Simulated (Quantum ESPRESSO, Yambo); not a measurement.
# BaTiO3 (P4mm): the gap under hydrostatic strain, part 2 of 2

Aim: the gap of BaTiO3 (P4mm) under hydrostatic strain, by PBE and G0W0.

Quantum ESPRESSO 7.5 and Yambo 5.3.0; PBE and many-body steps on it, plane waves. Known limits of the many-body steps: not at the basis limit; no spin-orbit coupling; coarse k mesh.

So far. Step 6 (G0W0, strain +1 %): The gap on the mesh goes from 1.79 eV to 3.23 eV, a correction of +1.44 eV.

The database entry behind the starting cell differs from later determinations by our own check (c/a about 0.6 % short), so it need not match the best structure at ambient conditions.

## 7. G0W0, strain -2 %

Level of this step: G0W0 on PBE, plane waves, norm-conserving pseudopotentials (Yambo).

The cell differs from the one that the last finished run ended in (a 4.040 → 3.920 Å, b 4.040 → 3.920 Å, c 4.058 → 3.938 Å).

gw4.in

```
HF_and_locXC
gw0
dyson
ppa
em1d
rim_cut
RandQpts= 1000000
RandGvec= 1 RL
EXXRLvcs= 76 Ry
VXCRLvcs= 304 Ry
Chimod= "HARTREE"
% BndsRnXp
 1 | 165 |
%
NGsBlkXp= 357 RL
% LongDrXp
 1 | 1 | 1 |
%
% GbndRnge
 1 | 165 |
%
DysSolver= "n"
ExtendOut
PPAPntXp= 27.21138 eV
% QPkrange
 18 | 18 | 19 | 22 |
 1 | 1 | 19 | 22 |
%
```

On the command line:

```
OMP_NUM_THREADS=1 mpirun -n 8 yambo -F gw4.in -J gw4 -C gw4 > gw4.log
```

The program printed:

```text
 Yambo, version 5.3.0

 [02] CORE Variables Setup
 =========================

  [... cell, symmetries and grids as in the set-up ...]

  [02.05] Energies & Occupations
  ==============================

  [X] === General ===
  [X] Electronic Temperature                        :  0.000000  0.000000 [eV K]
  [X] Bosonic    Temperature                        :  0.000000  0.000000 [eV K]
  [X] Finite Temperature mode                       : no
  [X] El. density                                   :  0.66114E+24 [cm-3]
[...]
QP @ state[ 1 ] b range                          :  19  22
   QP @ state[ 2 ] K range                          :  18  18
   QP @ state[ 2 ] b range                          :  19  22
   GF energies kind                                 : Perdew, Burke & Ernzerhof(X)+Perdew, Burke & Ernzerhof(C)
   GF WF`s kind                                     : Perdew, Burke & Ernzerhof(X)+Perdew, Burke & Ernzerhof(C)
   Xs energies kind                                 : Perdew, Burke & Ernzerhof(X)+Perdew, Burke & Ernzerhof(C)
   Xs WF`s kind                                     : Perdew, Burke & Ernzerhof(X)+Perdew, Burke & Ernzerhof(C)

 [11] Game Over & Game summary
```

This step gave:

```yaml
g0w0_gap_on_the_points_computed: 3.507 eV
starting_gap_on_the_mesh: 1.979 eV
k_of_the_valence_top: -0.5, -0.5, -0.5
k_of_the_conduction_bottom: 0, 0, 0
least_direct_g0w0_gap_on_the_computed_points: 3.828 eV
```

The gap on the mesh goes from 1.98 eV to 3.51 eV, a correction of +1.53 eV.

Again on this cell's own states.

## 8. G0W0, strain +2 %

The cell differs from the one that the last finished run ended in (a 3.920 → 4.080 Å, b 3.920 → 4.080 Å, c 3.938 → 4.098 Å).

gw5.in is the same as gw4.in of step 7.

On the command line:

```
OMP_NUM_THREADS=1 mpirun -n 8 yambo -F gw5.in -J gw5 -C gw5 > gw5.log
```

The program printed:

```text
 Yambo, version 5.3.0

 [02] CORE Variables Setup
 =========================

  [... cell, symmetries and grids as in the set-up ...]

  [02.05] Energies & Occupations
  ==============================

  [X] === General ===
  [X] Electronic Temperature                        :  0.000000  0.000000 [eV K]
  [X] Bosonic    Temperature                        :  0.000000  0.000000 [eV K]
  [X] Finite Temperature mode                       : no
  [X] El. density                                   :  0.58637E+24 [cm-3]
[...]
QP @ state[ 1 ] b range                          :  19  22
   QP @ state[ 2 ] K range                          :  18  18
   QP @ state[ 2 ] b range                          :  19  22
   GF energies kind                                 : Perdew, Burke & Ernzerhof(X)+Perdew, Burke & Ernzerhof(C)
   GF WF`s kind                                     : Perdew, Burke & Ernzerhof(X)+Perdew, Burke & Ernzerhof(C)
   Xs energies kind                                 : Perdew, Burke & Ernzerhof(X)+Perdew, Burke & Ernzerhof(C)
   Xs WF`s kind                                     : Perdew, Burke & Ernzerhof(X)+Perdew, Burke & Ernzerhof(C)

 [11] Game Over & Game summary
```

Numbers from this step:

```yaml
g0w0_gap_on_the_points_computed: 3.129 eV
starting_gap_on_the_mesh: 1.722 eV
k_of_the_valence_top: -0.5, -0.5, -0.5
k_of_the_conduction_bottom: 0, 0, 0
least_direct_g0w0_gap_on_the_computed_points: 3.537 eV
```

The gap on the mesh goes from 1.72 eV to 3.13 eV, a correction of +1.41 eV.

Again on this cell's own states.

## 9. The series

One mesh (4×4×4), Godby-Needs plasmon pole, 165 bands in every cell; hydrostatic strain per length. Fractional positions are the same in all cells, though this structure has free coordinates, so these are clamped-ion slopes.

```tsv
strain (%)	PBE gap (eV)	G0W0 gap (eV)	least direct G0W0 gap (eV)	G0W0 edges
-2	1.979	3.507	3.828	(-0.500, -0.500, -0.500) to Γ
-1	1.915	3.416	3.764	(-0.500, -0.500, -0.500) to Γ
+0	1.850	3.322	3.694	(-0.500, -0.500, -0.500) to Γ
+1	1.786	3.226	3.618	(-0.500, -0.500, -0.500) to Γ
+2	1.722	3.129	3.537	(-0.500, -0.500, -0.500) to Γ
```

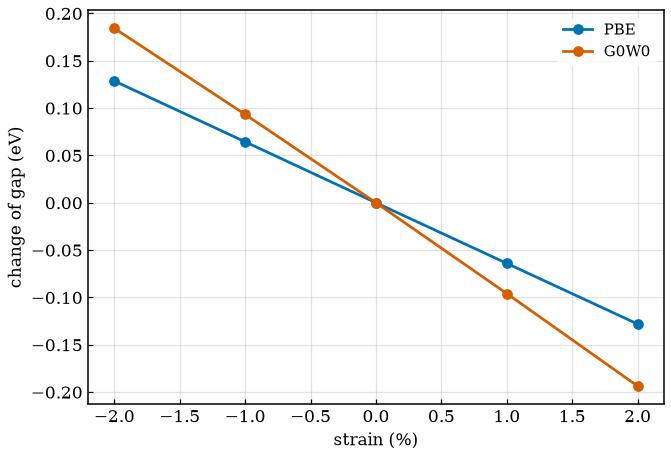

The change of gap against strain.

## 10. What came out

```
slope under compression      : −64 (PBE) and −92 (G0W0) meV per %
slope under tension          : −64 (PBE) and −97 (G0W0) meV per %
ions                         : clamped: fractional positions held
GW settings, unstrained cell : 4×4×4 mesh, 165 bands
known limits                 : not at the basis limit; no spin-orbit coupling; coarse k mesh
```

**Reading.** On the side of compression the slopes of gap against strain are −64 (PBE) and −92 (G0W0) meV per %. On the side of tension the slopes of gap against strain are −64 (PBE) and −97 (G0W0) meV per %. One line through all points gives volume deformation potentials of -2.14 eV (PBE) and -3.15 eV (G0W0). Gaps are read on the mesh, so a valley between its points is missed. Bands and cutoff are finite, so the gap is not at the basis limit. The miss can reach some tenths of an eV and take either sign; the mesh is an error of its own. In the G0W0 run levels were corrected at 2 k points alone, so a gap called «on the mesh» is the least over those, and an edge elsewhere would be missed. The 4×4×4 mesh is coarse for this cell, which bears on the long-range parts of exchange and screening. The many-body steps are scalar-relativistic: spin-orbit coupling is not in them.

[Paths, hosts, dates, memory and timing lines, banners, echoed tables and standing remarks are left out of the program output.]

[Logs are printed without paths, hosts, clocks, repeated set-up lines and the standing remarks that a program may print on its own settings, such as how far it seeks lower states.]

[Runs of the session that timed out or met a known fault of the program may be left out.]

[Hosts, paths, dates, database ids (printed as entryN), source tags and the programs' standing remarks are cut or masked in the printed files.]
